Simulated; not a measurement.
**Single-point calculation, with input and output: CH$_{6}$BSb**

System: CH$_{6}$BSb, multiplicity 3, SMILES [BH2][SbH][CH3].
Method: UKS PBE0-d3bj/def2-mTZVPP.

The geometry comes from this level: PBE0-D4/def2-TZVP.

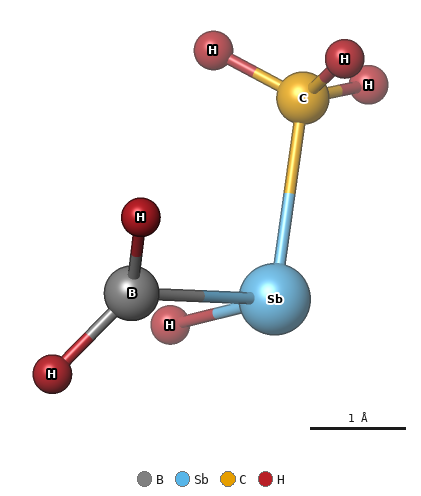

Figure 1. The input geometry (ball-and-stick view, seen at a tilt). Sticks mark near contacts.

Input file
```yaml
crystal:
  periodic: [false, false, false]
  atoms:
    - {symbol: B, position_ang: [-0.724392, 0.664599, -1.571017]}
    - {symbol: Sb, position_ang: [0.736932, 0.985117, 0.037749]}
    - {symbol: C, position_ang: [0.637033, -0.937049, 1.020956]}
    - {symbol: H, position_ang: [-0.758695, -0.380416, -2.150455]}
    - {symbol: H, position_ang: [-1.387942, 1.575738, -1.965760]}
    - {symbol: H, position_ang: [-0.317255, 1.829499, 1.077225]}
    - {symbol: H, position_ang: [-0.383754, -1.179188, 1.307447]}
    - {symbol: H, position_ang: [1.275831, -0.917499, 1.902532]}
    - {symbol: H, position_ang: [1.010741, -1.687099, 0.324222]}
basis:
  gaussian: {orbitals: def2-mTZVPP}
magnetization: {spin_polarized: true, initial_magnetization: 2}
hamiltonian: {xc: {name: PBE0}, dispersion: d3bj}
```

Hardware: 2 threads of Intel Xeon, 63 GiB of memory available, shared host.

Command:
```bash
dft run in.yaml --threads 2 --pin off --events-out ev --progress --plain --max-ram 4352MiB
```

Output
```
Functional definition: PBE0
  name "PBE0"
  cite "Adamo & Barone, J. Chem. Phys. 110, 6158 (1999) doi:10.1063/1.478522"
  cite "Perdew, Burke & Ernzerhof, Phys. Rev. Lett. 77, 3865 (1996) doi:10.1103/PhysRevLett.77.3865"
  parent pbe
  parameter a = 0.25
  parameter kappa = 0.804
  parameter beta = 0.06672455060314922
  exchange = (1 - a)*pbe_x(kappa = kappa, mu = beta*pi^2/3) + a*exact_x
  correlation = pbe_c(beta = beta)
1130 factors; their error is unknown
mean field evaluation 1: about -8335.4440 eV, gradient 3.6e1 eV
mean field evaluation 2: about -8316.0824 eV, gradient 5.6e1 eV
mean field evaluation 4: about -8342.7764 eV, gradient 4.6e0 eV
mean field evaluation 8: about -8342.9323 eV, gradient 2.8e-1 eV
mean field evaluation 16: about -8343.0987 eV, gradient 8.7e-4 eV
mean field -8343.09866724 eV, -306.6032208659 hartree, gradient 4.6e-5 eV, S^2 2.008203; 0 other end points of the search recorded, 0 dependent functions left out
reference -8343.09870454 eV, -306.6032222363 hartree; 21, 19 occupied and 83, 85 virtual orbitals, 1130 factors
Total energy: -8343.25343882 eV, -306.6089086164 hartree
```

Results in brief

```json
{"quantity": "outcome", "value": "converged"}
{"quantity": "total energy", "value": "−8343.2534 eV"}
{"quantity": "mean-field energy", "value": "−8343.0987 eV"}
{"quantity": "dispersion energy", "value": "−0.1547 eV"}
{"quantity": "⟨S²⟩", "value": "2.008"}
{"quantity": "SCF solution under orbital rotations", "value": "stable"}
{"quantity": "wall time", "value": "1.6 s (CPU time 3 s)"}
{"quantity": "peak memory", "value": "0.27 GiB"}
```
